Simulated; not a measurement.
**Run report: Li6S2, single-point calculation**

System: Li6S2.
Method: RKS wB97X-V/def2-TZVP.

The geometry comes from this level: r2SCAN-D4/def2-SVP.

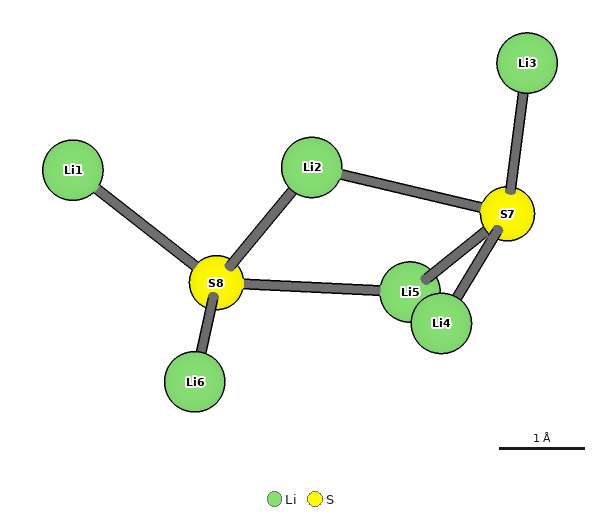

*The structure as given in the input (ball-and-stick view, seen at a tilt; atoms are numbered from 1 in the order of the input). Sticks mark near contacts.*

Bond lengths as drawn: Li–S 2.19 to 2.38 Å.

## The input
```yaml
crystal:
  periodic: [false, false, false]
  atoms:
    - {symbol: Li, position_ang: [-1.983694, -1.550607, 2.217013]}
    - {symbol: Li, position_ang: [-0.857082, 0.216228, -0.024275]}
    - {symbol: Li, position_ang: [-0.941380, 2.047359, -2.483899]}
    - {symbol: Li, position_ang: [1.476307, 1.921727, -0.290481]}
    - {symbol: Li, position_ang: [0.918872, -1.474258, -0.922393]}
    - {symbol: Li, position_ang: [0.912305, -0.027160, 2.264427]}
    - {symbol: S, position_ang: [0.570154, 0.583294, -1.887266]}
    - {symbol: S, position_ang: [-0.095472, -1.716592, 1.126875]}
basis:
  gaussian: {orbitals: def2-TZVP, initial_orbitals: start.molden}
hamiltonian: {xc: {name: wB97X-V}}
scf: {omitted_lower_state_checks: [starts]}
output: {orbitals: {seedname: orbitals}}
```

Machine: 4 threads of AMD EPYC, 31 GiB of memory available, shared host.

Command:
```bash
dft run in.yaml --threads 4 --pin off --events-out ev --progress --plain --max-ram 3916MiB
```

## What the program printed
```
Functional definition: wB97X-V
  name "wB97X-V"
  cite "Mardirossian & Head-Gordon, Phys. Chem. Chem. Phys. 16, 9904 (2014) doi:10.1039/C3CP54374A"
  cite "Becke, J. Chem. Phys. 107, 8554 (1997) doi:10.1063/1.475007"
  cite "Vydrov & Van Voorhis, J. Chem. Phys. 133, 244103 (2010) doi:10.1063/1.3521275"
  parameter omega = 0.3/bohr
  parameter cx = 0.167
  parameter cx1 = 0.603
  parameter cx2 = 1.194
  parameter css0 = 0.556
  parameter css1 = -0.257
  parameter cos0 = 1.219
  parameter cos1 = -1.850
  parameter b = 6.0
  parameter c = 0.01
  exchange = spin_sum(e_x_unif_sr(omega)*poly(b97_u_x, 1 - cx, cx1, cx2)) + cx*exact_x_sr(omega) + exact_x_lr(omega)
  correlation = spin_sum(e_c_pw_same_spin*poly(b97_u_same, css0, css1))
      + integral(e_c_pw_opposite_spin*poly(b97_u_opposite, cos0, cos1)) + vv10(b, c)
these checks for a lower state are left out or cut short: starts
1316 factors; their error is unknown
432 factors; integrals over basis functions are off by at most 3.4e-5 eV
mean field evaluation 1: about -22901.4238 eV, gradient 5.2e0 eV
mean field evaluation 2: about -22901.5131 eV, gradient 1.6e-1 eV
mean field evaluation 4: about -22901.5454 eV, gradient 3.4e-3 eV
mean field -22901.54535784 eV, -841.6162686756 hartree, gradient 2.7e-5 eV, S^2 0.000000; 0 other end points of the search recorded, 0 dependent functions left out
reference -22901.54535527 eV, -841.6162685811 hartree; 25, 25 occupied and 133, 133 virtual orbitals, 1316 factors
Total energy: -22901.54535527 eV, -841.6162685811 hartree
Checks for a lower state left out: starts
```

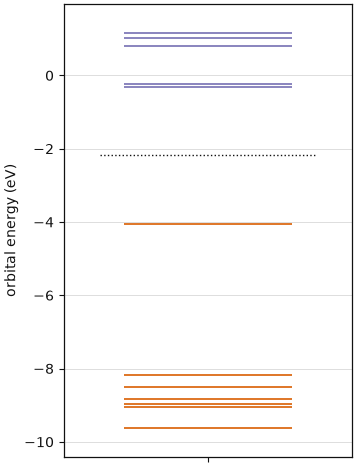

*Orbital energies near the frontier; the dotted line parts filled from empty levels, and levels within 0.02 eV of each other stand side by side.*

Highest filled −4.05 eV, lowest empty −0.31 eV, 3.74 eV apart.

## Key numbers

| quantity | value |
| --- | --- |
| outcome | converged |
| total energy | −22901.5454 eV |
| SCF solution under orbital rotations | stable |
| HOMO | −4.05 eV |
| LUMO | −0.31 eV |
| wall time | 7 s (CPU time 25 s) |
| peak memory | 0.57 GiB |
